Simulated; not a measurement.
**WCO+ (doublet): PBE, r2SCAN, PBE0, B3LYP, wB97M-V, B2PLYP, RPA-PBE over vertical gaps between states, def2-SVP**

Aim: run WCO+ (doublet) with these functionals over vertical gaps between states, and hold them against the top wave-function level at the same points.

Method: def2-SVP, all electrons in the functionals, frozen cores in the correlation of double hybrids and RPA; program: unnamed code, Gaussian basis.

Plan: PBE, r2SCAN, PBE0, B3LYP, wB97M-V, B2PLYP, RPA-PBE, at charge 1, doublet; charge 1, quartet.

4 further runs of the same task are left out: 2 for a known fault of the program, 2 set aside as unsound or not needed.

**1. The geometry**

The geometry is a PBE0/def2-TZVP stationary point (not a proven minimum). No spin-orbit coupling is included. Elements past krypton take def2 core potentials.

3 atoms, charge 1, spin multiplicity 2.

Atoms are counted from 1 here; the program's logs count them from 0.

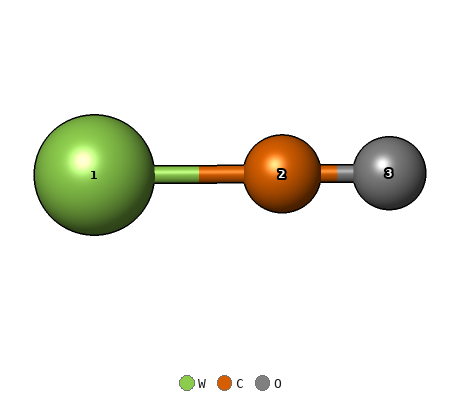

The structure; tungsten green, carbon orange, oxygen grey; atoms are numbered from 1 in the order of the file.

No dispersion term is added; wB97M-V holds VV10 nonlocal correlation. B3LYP takes the VWN-RPA correlation.

The geometry shown and the zero of energy belong to the point charge 1, doublet. The yardstick, UCCSD(T), and other wave-function levels (R restricted, U unrestricted, valence and pair active spaces) come from earlier runs.

**2. PBE, charge 1, doublet**

Contents of in.yaml:

```yaml
crystal:
  periodic: [false, false, false]
  atoms:
    - {symbol: W, position_ang: [0.000000, 0.000000, 1.694718]}
    - {symbol: C, position_ang: [0.000000, 0.000000, -0.282953]}
    - {symbol: O, position_ang: [0.000000, 0.000000, -1.411765]}
basis:
  gaussian: {orbitals: def2-SVP}
total_charge: 1
magnetization: {spin_polarized: true, initial_magnetization: 1}
hamiltonian: {xc: {name: PBE}}
output: {orbitals: {seedname: orbitals}}
```

Run with:

```
dft run in.yaml --threads 1 --pin off --events-out ev --progress --plain --max-ram 4096MiB --backend cpu
```

Log:

```text
Functional definition: PBE
  name "PBE"
  cite "Perdew, Burke & Ernzerhof, Phys. Rev. Lett. 77, 3865 (1996) doi:10.1103/PhysRevLett.77.3865"
  parent pbe
  parameter kappa = 0.804
  parameter beta = 0.06672455060314922
  exchange = pbe_x(kappa = kappa, mu = beta*pi^2/3)
  correlation = pbe_c(beta = beta)
608 factors; their error is unknown
mean field evaluation 1: about -4818.7770 eV, gradient 1.2e2 eV
mean field evaluation 2: about -3925.0899 eV, gradient 2.0e2 eV
mean field evaluation 4: about -4784.3504 eV, gradient 1.2e2 eV
mean field evaluation 8: about -4891.6652 eV, gradient 1.5e0 eV
mean field evaluation 16: about -4892.9223 eV, gradient 1.8e-1 eV
mean field evaluation 32: about -4891.0047 eV, gradient 6.3e0 eV
mean field evaluation 64: about -4892.4694 eV, gradient 2.8e-3 eV
mean field evaluation 96: about -4892.4634 eV, gradient 3.2e-3 eV
mean field evaluation 128: about -4892.5354 eV, gradient 8.3e-2 eV
mean field evaluation 160: about -4892.5345 eV, gradient 1.3e-1 eV
mean field evaluation 192: about -4892.5869 eV, gradient 6.2e-1 eV
mean field evaluation 224: about -4892.7847 eV, gradient 1.3e-1 eV
mean field evaluation 256: about -4892.8101 eV, gradient 8.7e-1 eV
mean field evaluation 288: about -4892.3589 eV, gradient 4.2e-1 eV
mean field -4892.95218728 eV, -179.8126763206 hartree, gradient 6.2e-6 eV, S^2 2.433674; 26 other end points of the search recorded, 0 dependent functions left out
reference -4892.95222168 eV, -179.8126775847 hartree; 14, 13 occupied and 46, 47 virtual orbitals, 608 factors
Total energy: -4892.95222168 eV, -179.8126775847 hartree
```

It took 35 s on 1 thread of AMD EPYC 7R13, shared host.

From the report: ⟨S²⟩ of the determinant 2.434 (pure doublet: 0.75). The determinant is far from a pure spin state, so its energy mixes those of several spin states (harmless only where they are near-degenerate, as at dissociation).

**3. PBE, charge 1, quartet**

in.yaml: that of step 2 with these lines changed.

```diff
@@ -9,3 +9,3 @@
 total_charge: 1
-magnetization: {spin_polarized: true, initial_magnetization: 1}
+magnetization: {spin_polarized: true, initial_magnetization: 3}
 hamiltonian: {xc: {name: PBE}}
```

Launched as before.

Log, cut to the lines that bear on the results:

```text
Functional definition: PBE
  name "PBE"
  cite "Perdew, Burke & Ernzerhof, Phys. Rev. Lett. 77, 3865 (1996) doi:10.1103/PhysRevLett.77.3865"
  parent pbe
[...]
608 factors; their error is unknown
[...]
mean field -4893.40081903 eV, -179.8291632330 hartree, gradient 1.8e-5 eV, S^2 4.456707; 14 other end points of the search recorded, 0 dependent functions left out
reference -4893.40085543 eV, -179.8291645708 hartree; 15, 12 occupied and 45, 48 virtual orbitals, 608 factors
Total energy: -4893.40085543 eV, -179.8291645708 hartree
```

Wall time 20 s (1 thread of AMD EPYC 7R13, shared host).

From the report: ⟨S²⟩ of the determinant 4.457 (pure quartet: 3.75). The determinant is far from a pure spin state, so its energy mixes those of several spin states (harmless only where they are near-degenerate, as at dissociation).

From charge 1, doublet: -10.3 kcal/mol.

**4. r2SCAN, charge 1, doublet**

in.yaml: that of step 3 with these lines changed.

```diff
@@ -9,4 +9,3 @@
 total_charge: 1
-magnetization: {spin_polarized: true, initial_magnetization: 3}
-hamiltonian: {xc: {name: PBE}}
-output: {orbitals: {seedname: orbitals}}
+magnetization: {spin_polarized: true, initial_magnetization: 1}
+hamiltonian: {xc: {name: r2SCAN}}
```

Launched as before.

Log, cut to the lines that bear on the results:

```text
Functional definition: r2SCAN
  name "r2SCAN"
  cite "Furness, Kaplan, Ning, Perdew & Sun, J. Phys. Chem. Lett. 11, 8208 (2020) doi:10.1021/acs.jpclett.0c02405"
  cite "Furness, Kaplan, Ning, Perdew & Sun, J. Phys. Chem. Lett. 11, 9248 (2020) doi:10.1021/acs.jpclett.0c03077"
  parent r2scan
[...]
608 factors; their error is unknown
[...]
mean field -4894.65577090 eV, -179.8752818637 hartree, gradient 2.0e-5 eV, S^2 2.530981; 4 other end points of the search recorded, 0 dependent functions left out
reference -4894.65578568 eV, -179.8752824070 hartree; 14, 13 occupied and 46, 47 virtual orbitals, 608 factors
Total energy: -4894.65578568 eV, -179.8752824070 hartree
```

Wall time 45 s (1 thread of AMD EPYC 7R13, shared host).

From the report: ⟨S²⟩ of the determinant 2.531 (pure doublet: 0.75). The determinant is far from a pure spin state, so its energy mixes those of several spin states (harmless only where they are near-degenerate, as at dissociation).

**5. r2SCAN, charge 1, quartet**

in.yaml: that of step 4 with these lines changed.

```diff
@@ -9,3 +9,3 @@
 total_charge: 1
-magnetization: {spin_polarized: true, initial_magnetization: 1}
+magnetization: {spin_polarized: true, initial_magnetization: 3}
 hamiltonian: {xc: {name: r2SCAN}}
```

Same command.

Log, cut to the lines that bear on the results:

```text
Functional definition: r2SCAN
  name "r2SCAN"
  cite "Furness, Kaplan, Ning, Perdew & Sun, J. Phys. Chem. Lett. 11, 8208 (2020) doi:10.1021/acs.jpclett.0c02405"
  cite "Furness, Kaplan, Ning, Perdew & Sun, J. Phys. Chem. Lett. 11, 9248 (2020) doi:10.1021/acs.jpclett.0c03077"
  parent r2scan
[...]
608 factors; their error is unknown
[...]
mean field -4895.16814379 eV, -179.8941112202 hartree, gradient 5.6e-6 eV, S^2 4.533676; 13 other end points of the search recorded, 0 dependent functions left out
reference -4895.16815821 eV, -179.8941117500 hartree; 15, 12 occupied and 45, 48 virtual orbitals, 608 factors
Total energy: -4895.16815821 eV, -179.8941117500 hartree
```

It took 40 s on 1 thread of AMD EPYC 7R13, shared host.

From the report: ⟨S²⟩ of the determinant 4.534 (pure quartet: 3.75). The determinant is far from a pure spin state, so its energy mixes those of several spin states (harmless only where they are near-degenerate, as at dissociation).

From charge 1, doublet: -11.8 kcal/mol.

**6. PBE0, charge 1, doublet**

in.yaml: that of step 5 with these lines changed.

```diff
@@ -9,3 +9,4 @@
 total_charge: 1
-magnetization: {spin_polarized: true, initial_magnetization: 3}
-hamiltonian: {xc: {name: r2SCAN}}
+magnetization: {spin_polarized: true, initial_magnetization: 1}
+hamiltonian: {xc: {name: PBE0}}
+output: {orbitals: {seedname: orbitals}}
```

The command is unchanged.

Log, cut to the lines that bear on the results:

```text
Functional definition: PBE0
  name "PBE0"
  cite "Adamo & Barone, J. Chem. Phys. 110, 6158 (1999) doi:10.1063/1.478522"
  cite "Perdew, Burke & Ernzerhof, Phys. Rev. Lett. 77, 3865 (1996) doi:10.1103/PhysRevLett.77.3865"
  parent pbe
[...]
591 factors; integrals over basis functions are off by at most 8.8e-4 eV
[...]
mean field -4891.47807397 eV, -179.7585036555 hartree, gradient 2.2e-6 eV, S^2 2.456304; 21 other end points of the search recorded, 0 dependent functions left out
reference -4891.47809982 eV, -179.7585046054 hartree; 14, 13 occupied and 46, 47 virtual orbitals, 591 factors
Total energy: -4891.47809982 eV, -179.7585046054 hartree
```

It took 32 s on 1 thread of AMD EPYC 7R13, shared host.

From the report: ⟨S²⟩ of the determinant 2.456 (pure doublet: 0.75). The determinant is far from a pure spin state, so its energy mixes those of several spin states (harmless only where they are near-degenerate, as at dissociation).

**7. PBE0, charge 1, quartet**

in.yaml: that of step 6 with these lines changed.

```diff
@@ -9,3 +9,3 @@
 total_charge: 1
-magnetization: {spin_polarized: true, initial_magnetization: 1}
+magnetization: {spin_polarized: true, initial_magnetization: 3}
 hamiltonian: {xc: {name: PBE0}}
```

The command is unchanged.

Log, cut to the lines that bear on the results:

```text
Functional definition: PBE0
  name "PBE0"
  cite "Adamo & Barone, J. Chem. Phys. 110, 6158 (1999) doi:10.1063/1.478522"
  cite "Perdew, Burke & Ernzerhof, Phys. Rev. Lett. 77, 3865 (1996) doi:10.1103/PhysRevLett.77.3865"
  parent pbe
[...]
591 factors; integrals over basis functions are off by at most 8.8e-4 eV
[...]
mean field -4892.00071958 eV, -179.7777105275 hartree, gradient 2.1e-5 eV, S^2 4.466166; 12 other end points of the search recorded, 0 dependent functions left out
reference -4892.00074711 eV, -179.7777115391 hartree; 15, 12 occupied and 45, 48 virtual orbitals, 591 factors
Total energy: -4892.00074711 eV, -179.7777115391 hartree
```

Wall time 12 s (1 thread of AMD EPYC 7R13, shared host).

From the report: ⟨S²⟩ of the determinant 4.466 (pure quartet: 3.75). The determinant is far from a pure spin state, so its energy mixes those of several spin states (harmless only where they are near-degenerate, as at dissociation).

From charge 1, doublet: -12.1 kcal/mol.

**8. B3LYP, charge 1, doublet**

in.yaml: that of step 7 with these lines changed.

```diff
@@ -9,4 +9,3 @@
 total_charge: 1
-magnetization: {spin_polarized: true, initial_magnetization: 3}
-hamiltonian: {xc: {name: PBE0}}
-output: {orbitals: {seedname: orbitals}}
+magnetization: {spin_polarized: true, initial_magnetization: 1}
+hamiltonian: {xc: {name: B3LYP}}
```

Same command.

Log, cut to the lines that bear on the results:

```text
Functional definition: B3LYP
  name "B3LYP"
  cite "Stephens, Devlin, Chabalowski & Frisch, J. Phys. Chem. 98, 11623 (1994) doi:10.1021/j100096a001"
  cite "Becke, Phys. Rev. A 38, 3098 (1988) doi:10.1103/PhysRevA.38.3098"
  cite "Lee, Yang & Parr, Phys. Rev. B 37, 785 (1988) doi:10.1103/PhysRevB.37.785"
  cite "Vosko, Wilk & Nusair, Can. J. Phys. 58, 1200 (1980) doi:10.1139/p80-159"
[...]
591 factors; integrals over basis functions are off by at most 8.8e-4 eV
[...]
mean field -4895.79793082 eV, -179.9172554665 hartree, gradient 4.1e-6 eV, S^2 2.412452; 20 other end points of the search recorded, 0 dependent functions left out
reference -4895.79811525 eV, -179.9172622442 hartree; 14, 13 occupied and 46, 47 virtual orbitals, 591 factors
Total energy: -4895.79811525 eV, -179.9172622442 hartree
```

It took 38 s on 1 thread of AMD EPYC 7R13, shared host.

From the report: ⟨S²⟩ of the determinant 2.412 (pure doublet: 0.75). The determinant is far from a pure spin state, so its energy mixes those of several spin states (harmless only where they are near-degenerate, as at dissociation).

**9. B3LYP, charge 1, quartet**

in.yaml: that of step 8 with these lines changed.

```diff
@@ -9,3 +9,3 @@
 total_charge: 1
-magnetization: {spin_polarized: true, initial_magnetization: 1}
+magnetization: {spin_polarized: true, initial_magnetization: 3}
 hamiltonian: {xc: {name: B3LYP}}
```

Same command.

Log, cut to the lines that bear on the results:

```text
Functional definition: B3LYP
  name "B3LYP"
  cite "Stephens, Devlin, Chabalowski & Frisch, J. Phys. Chem. 98, 11623 (1994) doi:10.1021/j100096a001"
  cite "Becke, Phys. Rev. A 38, 3098 (1988) doi:10.1103/PhysRevA.38.3098"
  cite "Lee, Yang & Parr, Phys. Rev. B 37, 785 (1988) doi:10.1103/PhysRevB.37.785"
  cite "Vosko, Wilk & Nusair, Can. J. Phys. 58, 1200 (1980) doi:10.1139/p80-159"
[...]
591 factors; integrals over basis functions are off by at most 8.8e-4 eV
[...]
mean field -4896.20294420 eV, -179.9321394337 hartree, gradient 1.8e-5 eV, S^2 4.422484; 12 other end points of the search recorded, 0 dependent functions left out
reference -4896.20313000 eV, -179.9321462617 hartree; 15, 12 occupied and 45, 48 virtual orbitals, 591 factors
Total energy: -4896.20313000 eV, -179.9321462617 hartree
```

It took 15 s on 1 thread of AMD EPYC 7R13, shared host.

From the report: ⟨S²⟩ of the determinant 4.422 (pure quartet: 3.75). The determinant is far from a pure spin state, so its energy mixes those of several spin states (harmless only where they are near-degenerate, as at dissociation).

From charge 1, doublet: -9.3 kcal/mol.

[end of part 1 of 2]
